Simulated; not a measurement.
# Majority and minority states of VOF₂ monolayer

VOF₂ monolayer, with a = 3.732 Å and b = 3.085 Å in the plane. An r²SCAN+U calculation by the program (a plane-wave cutoff of 500 eV and 8 × 8 × 1 k-points). An effective U acts on V d (1.6 eV). Moments: V 0.8 μB, on a single atom of the cell. Other orders can lie lower. The curves are smoothed (Gaussian, σ = 0.15 eV).

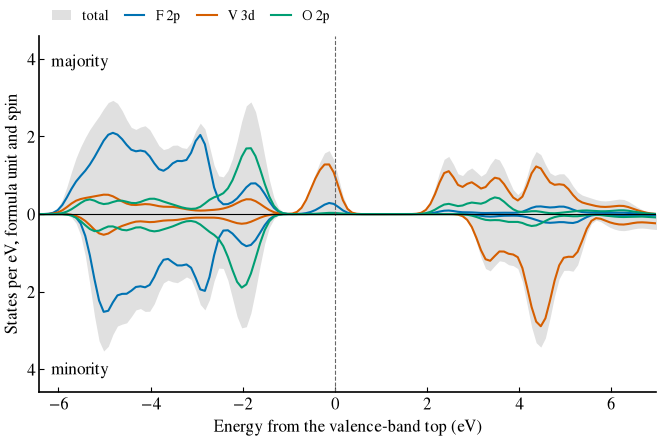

The net spin moment, the surplus of filled majority states, is 1.00 μB per formula unit. The gap is 2.2 eV wide, both spins counted. Averaged over filled and empty states, the V 3d states of the two spins are centred at 0.7 and 2.5 eV, an exchange splitting of 1.8 eV, to which U adds.

Cost of the run (SCF, states at listed k-points, fields at the nuclei and DOS, r2SCAN+U, spin-polarised, VOF2, 4 atoms, k-mesh 8×8×1, cutoff 500 eV): 47 s of wall time on 2 threads of Intel Xeon 6975P-C (Granite Rapids), shared host.
